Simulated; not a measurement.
# AlGaH (quartet): SPW92, PBE, r2SCAN, PBE0, B3LYP over vertical spin and charge gaps and displaced geometries, cc-pVTZ

How well do these functionals follow the top wave-function level for AlGaH (quartet) over vertical spin and charge gaps and displaced geometries?

Computed with an electronic-structure code, Gaussian basis. Level: cc-pVTZ, all electrons in the functionals.

Plan: SPW92, PBE, r2SCAN, PBE0, B3LYP, at charge 0, quartet; charge 0, doublet; charge 0, sextet; charge 1, triplet; charge 1, quintet; displaced geometry v1; displaced geometry v2 (not every functional at every point).

22 further runs of the same task are left out: 4 for a known fault of the program, 10 that didn't finish, 8 set aside as unsound or not needed. Runs told in other sessions of the task aren't counted.

### 1 The system

The geometry is a PBE0/def2-TZVP stationary point (not a proven minimum). No spin-orbit coupling is included. The filled d shell of Ga may be among the frozen orbitals whatever the setting's name suggests.

3 atoms, charge 0, spin multiplicity 4.

Atoms are counted from 1 here; the program's logs count them from 0.

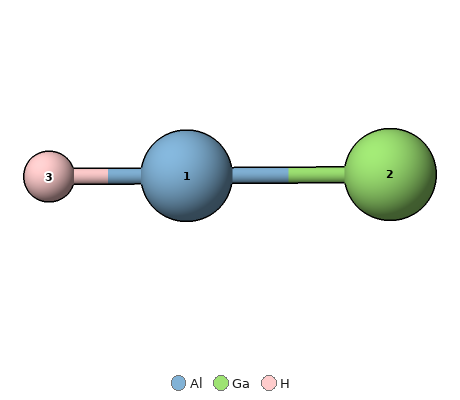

The geometry (aluminium light blue, gallium green, hydrogen pink); atoms are numbered from 1 in the order of the file.

Geometry (Å):

```xyz
3
charge 0, multiplicity 4
Al    0.0000    0.0000    0.2539
Ga    0.0000    0.0000   -2.0897
H     0.0000    0.0000    1.8358
```

No dispersion term is added. B3LYP takes the VWN-RPA correlation.

The geometry shown and the zero of energy belong to the point charge 0, quartet. The yardstick, UCCSDT(Q), and other wave-function levels (R restricted, U unrestricted, valence and pair active spaces) come from earlier runs.

### 2 SPW92, charge 0, quartet

File in.yaml:

```yaml
crystal:
  periodic: [false, false, false]
  atoms:
    - {symbol: Al, position_ang: [0.000000, 0.000000, 0.253900]}
    - {symbol: Ga, position_ang: [0.000000, 0.000000, -2.089700]}
    - {symbol: H, position_ang: [0.000000, 0.000000, 1.835800]}
basis:
  gaussian: {orbitals: cc-pVTZ}
magnetization: {spin_polarized: true, initial_magnetization: 3}
hamiltonian: {xc: {name: SPW92}}
```

Run with:

```console
> dft run in.yaml --threads 1 --pin off --events-out ev --progress --plain --max-ram 2393MiB
```

What it wrote (excerpt; [...] marks lines left out):

```text
Functional definition: SPW92
  name "SPW92"
  cite "Dirac, Proc. Camb. Phil. Soc. 26, 376 (1930) doi:10.1017/S0305004100016108"
  cite "Slater, Phys. Rev. 81, 385 (1951) doi:10.1103/PhysRev.81.385"
  cite "Perdew & Wang, Phys. Rev. B 45, 13244 (1992) doi:10.1103/PhysRevB.45.13244"
[...]
696 factors; their error is unknown
[...]
mean field -58878.38595533 eV, -2163.7407746551 hartree, gradient 5.9e-6 eV, S^2 3.751171; 0 other end points of the search recorded, 0 dependent functions left out
reference -58878.38598583 eV, -2163.7407757757 hartree; 24, 21 occupied and 67, 70 virtual orbitals, 696 factors
Total energy: -58878.38598583 eV, -2163.7407757757 hartree
```

Run time: 1.2 s. Hardware: 1 thread of Arm Neoverse V1, shared host.

From the report: ⟨S²⟩ of the determinant 3.751 (pure quartet: 3.75).

### 3 SPW92, charge 0, doublet

Edit in.yaml of step 2 so:

```diff
@@ -8,3 +8,3 @@
   gaussian: {orbitals: cc-pVTZ}
-magnetization: {spin_polarized: true, initial_magnetization: 3}
+magnetization: {spin_polarized: true, initial_magnetization: 1}
 hamiltonian: {xc: {name: SPW92}}
```

Same command.

What it wrote (excerpt; [...] marks lines left out):

```text
Functional definition: SPW92
  name "SPW92"
  cite "Dirac, Proc. Camb. Phil. Soc. 26, 376 (1930) doi:10.1017/S0305004100016108"
  cite "Slater, Phys. Rev. 81, 385 (1951) doi:10.1103/PhysRev.81.385"
  cite "Perdew & Wang, Phys. Rev. B 45, 13244 (1992) doi:10.1103/PhysRevB.45.13244"
[...]
696 factors; their error is unknown
[...]
mean field -58878.81553239 eV, -2163.7565613208 hartree, gradient 8.8e-6 eV, S^2 0.751894; 12 other end points of the search recorded, 0 dependent functions left out
reference -58878.81556337 eV, -2163.7565624591 hartree; 23, 22 occupied and 68, 69 virtual orbitals, 696 factors
Total energy: -58878.81556337 eV, -2163.7565624591 hartree
```

Wall time 7.5 s (1 thread of Arm Neoverse V1, shared host).

From the report: ⟨S²⟩ of the determinant 0.752 (pure doublet: 0.75).

From charge 0, quartet: -41.4 kJ/mol.

### 4 SPW92, charge 1, quintet

Edit in.yaml of step 3 so:

```diff
@@ -8,3 +8,4 @@
   gaussian: {orbitals: cc-pVTZ}
-magnetization: {spin_polarized: true, initial_magnetization: 1}
+total_charge: 1
+magnetization: {spin_polarized: true, initial_magnetization: 4}
 hamiltonian: {xc: {name: SPW92}}
```

Launched as before.

What it wrote (excerpt; [...] marks lines left out):

```text
Functional definition: SPW92
  name "SPW92"
  cite "Dirac, Proc. Camb. Phil. Soc. 26, 376 (1930) doi:10.1017/S0305004100016108"
  cite "Slater, Phys. Rev. 81, 385 (1951) doi:10.1103/PhysRev.81.385"
  cite "Perdew & Wang, Phys. Rev. B 45, 13244 (1992) doi:10.1103/PhysRevB.45.13244"
[...]
696 factors; their error is unknown
[...]
mean field -58866.74143182 eV, -2163.3128463088 hartree, gradient 9.2e-6 eV, S^2 6.002156; 3 other end points of the search recorded, 0 dependent functions left out
reference -58866.74146509 eV, -2163.3128475317 hartree; 24, 20 occupied and 67, 71 virtual orbitals, 696 factors
Total energy: -58866.74146509 eV, -2163.3128475317 hartree
```

Wall time 2.3 s (1 thread of Arm Neoverse V1, shared host).

From the report: ⟨S²⟩ of the determinant 6.002 (pure quintet: 6.00).

From charge 0, quartet: +1123.5 kJ/mol.

### 5 PBE, charge 0, quartet

Edit in.yaml of step 4 so:

```diff
@@ -8,4 +8,4 @@
   gaussian: {orbitals: cc-pVTZ}
-total_charge: 1
-magnetization: {spin_polarized: true, initial_magnetization: 4}
-hamiltonian: {xc: {name: SPW92}}
+magnetization: {spin_polarized: true, initial_magnetization: 3}
+hamiltonian: {xc: {name: PBE}}
+output: {orbitals: {seedname: orbitals}}
```

Same command.

What it wrote (excerpt; [...] marks lines left out):

```text
Functional definition: PBE
  name "PBE"
  cite "Perdew, Burke & Ernzerhof, Phys. Rev. Lett. 77, 3865 (1996) doi:10.1103/PhysRevLett.77.3865"
  parent pbe
[...]
696 factors; their error is unknown
[...]
mean field -58978.19814807 eV, -2167.4088050830 hartree, gradient 1.8e-5 eV, S^2 3.752550; 0 other end points of the search recorded, 0 dependent functions left out
reference -58978.19818659 eV, -2167.4088064985 hartree; 24, 21 occupied and 67, 70 virtual orbitals, 696 factors
Total energy: -58978.19818659 eV, -2167.4088064985 hartree
```

Wall time 2.5 s (1 thread of Arm Neoverse V1, shared host).

From the report: ⟨S²⟩ of the determinant 3.753 (pure quartet: 3.75).

### 6 PBE, charge 0, doublet

Edit in.yaml of step 5 so:

```diff
@@ -8,3 +8,3 @@
   gaussian: {orbitals: cc-pVTZ}
-magnetization: {spin_polarized: true, initial_magnetization: 3}
+magnetization: {spin_polarized: true, initial_magnetization: 1}
 hamiltonian: {xc: {name: PBE}}
```

Same command.

What it wrote (excerpt; [...] marks lines left out):

```text
Functional definition: PBE
  name "PBE"
  cite "Perdew, Burke & Ernzerhof, Phys. Rev. Lett. 77, 3865 (1996) doi:10.1103/PhysRevLett.77.3865"
  parent pbe
[...]
696 factors; their error is unknown
[...]
mean field -58978.51834582 eV, -2167.4205721332 hartree, gradient 1.0e-5 eV, S^2 0.886795; 17 other end points of the search recorded, 0 dependent functions left out
reference -58978.51838145 eV, -2167.4205734428 hartree; 23, 22 occupied and 68, 69 virtual orbitals, 696 factors
Total energy: -58978.51838145 eV, -2167.4205734428 hartree
```

Run time: 20 s. Hardware: 1 thread of Arm Neoverse V1, shared host.

From the report: ⟨S²⟩ of the determinant 0.887 (pure doublet: 0.75).

From charge 0, quartet: -30.9 kJ/mol.

### 7 PBE, charge 0, sextet

Edit in.yaml of step 6 so:

```diff
@@ -8,3 +8,3 @@
   gaussian: {orbitals: cc-pVTZ}
-magnetization: {spin_polarized: true, initial_magnetization: 1}
+magnetization: {spin_polarized: true, initial_magnetization: 5}
 hamiltonian: {xc: {name: PBE}}
```

Launched as before.

What it wrote (excerpt; [...] marks lines left out):

```text
Functional definition: PBE
  name "PBE"
  cite "Perdew, Burke & Ernzerhof, Phys. Rev. Lett. 77, 3865 (1996) doi:10.1103/PhysRevLett.77.3865"
  parent pbe
[...]
696 factors; their error is unknown
[...]
mean field -58971.76237297 eV, -2167.1722947106 hartree, gradient 1.2e-5 eV, S^2 8.752219; 11 other end points of the search recorded, 0 dependent functions left out
reference -58971.76241067 eV, -2167.1722960961 hartree; 25, 20 occupied and 66, 71 virtual orbitals, 696 factors
Total energy: -58971.76241067 eV, -2167.1722960961 hartree
```

It took 21 s on 1 thread of Arm Neoverse V1, shared host.

From the report: ⟨S²⟩ of the determinant 8.752 (pure sextet: 8.75).

From charge 0, quartet: +621.0 kJ/mol.

### 8 PBE, charge 1, triplet

Edit in.yaml of step 7 so:

```diff
@@ -8,3 +8,4 @@
   gaussian: {orbitals: cc-pVTZ}
-magnetization: {spin_polarized: true, initial_magnetization: 5}
+total_charge: 1
+magnetization: {spin_polarized: true, initial_magnetization: 2}
 hamiltonian: {xc: {name: PBE}}
```

Same command.

What it wrote (excerpt; [...] marks lines left out):

```text
Functional definition: PBE
  name "PBE"
  cite "Perdew, Burke & Ernzerhof, Phys. Rev. Lett. 77, 3865 (1996) doi:10.1103/PhysRevLett.77.3865"
  parent pbe
[...]
696 factors; their error is unknown
[...]
mean field -58971.14135336 eV, -2167.1494726606 hartree, gradient 2.6e-5 eV, S^2 2.003516; 1 other end points of the search recorded, 0 dependent functions left out
reference -58971.14139679 eV, -2167.1494742568 hartree; 23, 21 occupied and 68, 70 virtual orbitals, 696 factors
Total energy: -58971.14139679 eV, -2167.1494742568 hartree
```

It took 3.3 s on 1 thread of Arm Neoverse V1, shared host.

From the report: ⟨S²⟩ of the determinant 2.004 (pure triplet: 2.00).

From charge 0, quartet: +680.9 kJ/mol.

### 9 PBE, charge 1, quintet

Edit in.yaml of step 8 so:

```diff
@@ -9,3 +9,3 @@
 total_charge: 1
-magnetization: {spin_polarized: true, initial_magnetization: 2}
+magnetization: {spin_polarized: true, initial_magnetization: 4}
 hamiltonian: {xc: {name: PBE}}
```

Launched as before.

What it wrote (excerpt; [...] marks lines left out):

```text
Functional definition: PBE
  name "PBE"
  cite "Perdew, Burke & Ernzerhof, Phys. Rev. Lett. 77, 3865 (1996) doi:10.1103/PhysRevLett.77.3865"
  parent pbe
[...]
696 factors; their error is unknown
[...]
mean field -58966.75113910 eV, -2166.9881352625 hartree, gradient 9.0e-6 eV, S^2 6.002920; 3 other end points of the search recorded, 0 dependent functions left out
reference -58966.75118185 eV, -2166.9881368336 hartree; 24, 20 occupied and 67, 71 virtual orbitals, 696 factors
Total energy: -58966.75118185 eV, -2166.9881368336 hartree
```

Wall time 4.9 s (1 thread of Arm Neoverse V1, shared host).

From the report: ⟨S²⟩ of the determinant 6.003 (pure quintet: 6.00).

From charge 0, quartet: +1104.5 kJ/mol.

### 10 PBE, displaced geometry v1

File in.yaml:

```yaml
crystal:
  periodic: [false, false, false]
  atoms:
    - {symbol: Al, position_ang: [-0.015433, -0.009008, 0.275540]}
    - {symbol: Ga, position_ang: [-0.016266, -0.025151, -2.079213]}
    - {symbol: H, position_ang: [0.031698, 0.034159, 1.803673]}
basis:
  gaussian: {orbitals: cc-pVTZ}
magnetization: {spin_polarized: true, initial_magnetization: 3}
hamiltonian: {xc: {name: PBE}}
output: {orbitals: {seedname: orbitals}}
```

Same command.

What it wrote (excerpt; [...] marks lines left out):

```text
Functional definition: PBE
  name "PBE"
  cite "Perdew, Burke & Ernzerhof, Phys. Rev. Lett. 77, 3865 (1996) doi:10.1103/PhysRevLett.77.3865"
  parent pbe
[...]
696 factors; their error is unknown
[...]
mean field -58978.17162130 eV, -2167.4078302422 hartree, gradient 1.7e-5 eV, S^2 3.752560; 0 other end points of the search recorded, 0 dependent functions left out
reference -58978.17165973 eV, -2167.4078316546 hartree; 24, 21 occupied and 67, 70 virtual orbitals, 696 factors
Total energy: -58978.17165973 eV, -2167.4078316546 hartree
```

Wall time 2.6 s (1 thread of Arm Neoverse V1, shared host).

From the report: ⟨S²⟩ of the determinant 3.753 (pure quartet: 3.75).

From charge 0, quartet: +2.6 kJ/mol.

### 11 PBE, displaced geometry v2

File in.yaml:

```yaml
crystal:
  periodic: [false, false, false]
  atoms:
    - {symbol: Al, position_ang: [0.084376, 0.005225, 0.248898]}
    - {symbol: Ga, position_ang: [-0.080498, 0.013599, -2.083109]}
    - {symbol: H, position_ang: [-0.003878, -0.018825, 1.834211]}
basis:
  gaussian: {orbitals: cc-pVTZ}
magnetization: {spin_polarized: true, initial_magnetization: 3}
hamiltonian: {xc: {name: PBE}}
output: {orbitals: {seedname: orbitals}}
```

Same command.

What it wrote (excerpt; [...] marks lines left out):

```text
Functional definition: PBE
  name "PBE"
  cite "Perdew, Burke & Ernzerhof, Phys. Rev. Lett. 77, 3865 (1996) doi:10.1103/PhysRevLett.77.3865"
  parent pbe
[...]
696 factors; their error is unknown
[...]
mean field -58978.19312730 eV, -2167.4086205733 hartree, gradient 1.4e-5 eV, S^2 3.752552; 0 other end points of the search recorded, 0 dependent functions left out
reference -58978.19316541 eV, -2167.4086219738 hartree; 24, 21 occupied and 67, 70 virtual orbitals, 696 factors
Total energy: -58978.19316541 eV, -2167.4086219738 hartree
```

Run time: 2.3 s. Hardware: 1 thread of Arm Neoverse V1, shared host.

From the report: ⟨S²⟩ of the determinant 3.753 (pure quartet: 3.75).

From charge 0, quartet: +0.5 kJ/mol.

### 12 r2SCAN, charge 0, quartet

File in.yaml:

```yaml
crystal:
  periodic: [false, false, false]
  atoms:
    - {symbol: Al, position_ang: [0.000000, 0.000000, 0.253900]}
    - {symbol: Ga, position_ang: [0.000000, 0.000000, -2.089700]}
    - {symbol: H, position_ang: [0.000000, 0.000000, 1.835800]}
basis:
  gaussian: {orbitals: cc-pVTZ}
magnetization: {spin_polarized: true, initial_magnetization: 3}
hamiltonian: {xc: {name: r2SCAN}}
output: {forces: true}
```

Same command.

What it wrote:

```text
Functional definition: r2SCAN
  name "r2SCAN"
  cite "Furness, Kaplan, Ning, Perdew & Sun, J. Phys. Chem. Lett. 11, 8208 (2020) doi:10.1021/acs.jpclett.0c02405"
  cite "Furness, Kaplan, Ning, Perdew & Sun, J. Phys. Chem. Lett. 11, 9248 (2020) doi:10.1021/acs.jpclett.0c03077"
  parent r2scan
  parameter k0 = 0.174
  parameter k1 = 0.065
  parameter a1 = 4.9479
  exchange = r2scan_x(k0 = k0, k1 = k1, a1 = a1)
  correlation = r2scan_c
696 factors; their error is unknown
mean field evaluation 1: about -58988.0443 eV, gradient 1.3e1 eV
mean field evaluation 2: about -58986.8097 eV, gradient 1.7e1 eV
mean field evaluation 4: about -58988.8884 eV, gradient 8.8e-1 eV
mean field evaluation 8: about -58988.8836 eV, gradient 2.2e-2 eV
mean field evaluation 16: about -58988.8836 eV, gradient 3.7e-5 eV
mean field -58988.88359036 eV, -2167.8014878443 hartree, gradient 3.7e-5 eV, S^2 3.759645; 0 other end points of the search recorded, 0 dependent functions left out
the calculation of the forces begins
reference -58988.88360625 eV, -2167.8014884284 hartree; 24, 21 occupied and 67, 70 virtual orbitals, 696 factors
Total energy: -58988.88360625 eV, -2167.8014884284 hartree
Atom 0 at     0.000000     0.000000     0.253900 Å, force     0.000000     0.000000    -0.031098 eV/Å
Atom 1 at     0.000000     0.000000    -2.089700 Å, force    -0.000000     0.000000     0.016276 eV/Å
Atom 2 at     0.000000     0.000000     1.835800 Å, force    -0.000000    -0.000000     0.014821 eV/Å
Dipole moment:     0.000000    -0.000000    -0.077959 e Å
```

Wall time 7.5 s (1 thread of Arm Neoverse V1, shared host).

From the report: ⟨S²⟩ of the determinant 3.760 (pure quartet: 3.75).

### 13 r2SCAN, charge 0, doublet

Edit in.yaml of step 12 so:

```diff
@@ -8,3 +8,3 @@
   gaussian: {orbitals: cc-pVTZ}
-magnetization: {spin_polarized: true, initial_magnetization: 3}
+magnetization: {spin_polarized: true, initial_magnetization: 1}
 hamiltonian: {xc: {name: r2SCAN}}
```

The command is unchanged.

What it wrote:

```text
Functional definition: r2SCAN
  name "r2SCAN"
  cite "Furness, Kaplan, Ning, Perdew & Sun, J. Phys. Chem. Lett. 11, 8208 (2020) doi:10.1021/acs.jpclett.0c02405"
  cite "Furness, Kaplan, Ning, Perdew & Sun, J. Phys. Chem. Lett. 11, 9248 (2020) doi:10.1021/acs.jpclett.0c03077"
  parent r2scan
  parameter k0 = 0.174
  parameter k1 = 0.065
  parameter a1 = 4.9479
  exchange = r2scan_x(k0 = k0, k1 = k1, a1 = a1)
  correlation = r2scan_c
696 factors; their error is unknown
mean field evaluation 1: about -58988.3503 eV, gradient 1.1e1 eV
mean field evaluation 2: about -58988.6040 eV, gradient 9.9e0 eV
mean field evaluation 4: about -58988.9800 eV, gradient 5.8e-1 eV
mean field evaluation 8: about -58988.9696 eV, gradient 2.7e-2 eV
mean field evaluation 16: about -58988.9696 eV, gradient 5.3e-5 eV
mean field evaluation 32: about -58988.6005 eV, gradient 9.8e0 eV
mean field evaluation 64: about -58988.9848 eV, gradient 1.2e-2 eV
mean field evaluation 96: about -58987.6828 eV, gradient 7.0e-5 eV
mean field evaluation 128: about -58988.6325 eV, gradient 3.8e0 eV
mean field -58989.05760310 eV, -2167.8078826947 hartree, gradient 1.5e-5 eV, S^2 1.261425; 17 other end points of the search recorded, 0 dependent functions left out
the calculation of the forces begins
reference -58989.05761952 eV, -2167.8078832979 hartree; 23, 22 occupied and 68, 69 virtual orbitals, 696 factors
WARN: the results are in doubt because the forces break the atoms' symmetry
Total energy: -58989.05761952 eV, -2167.8078832979 hartree
Atom 0 at     0.000000     0.000000     0.253900 Å, force     0.021546     0.000000     1.406472 eV/Å
Atom 1 at     0.000000     0.000000    -2.089700 Å, force    -0.008683    -0.000000    -1.775702 eV/Å
Atom 2 at     0.000000     0.000000     1.835800 Å, force    -0.012863    -0.000000     0.369230 eV/Å
Dipole moment:     0.007515    -0.000000     0.119276 e Å
In doubt: the forces break the atoms' symmetry
```

Wall time 49 s (1 thread of Arm Neoverse V1, shared host).

From the report: ⟨S²⟩ of the determinant 1.261 (pure doublet: 0.75). The determinant of r2SCAN (⟨S²⟩ 1.26) is far from a pure spin state, so its energy mixes those of several spin states; that is harmless only where they are near-degenerate. Mind the lines of doubt at the end of the log.

From charge 0, quartet: -16.8 kJ/mol.

[end of part 1 of 3]
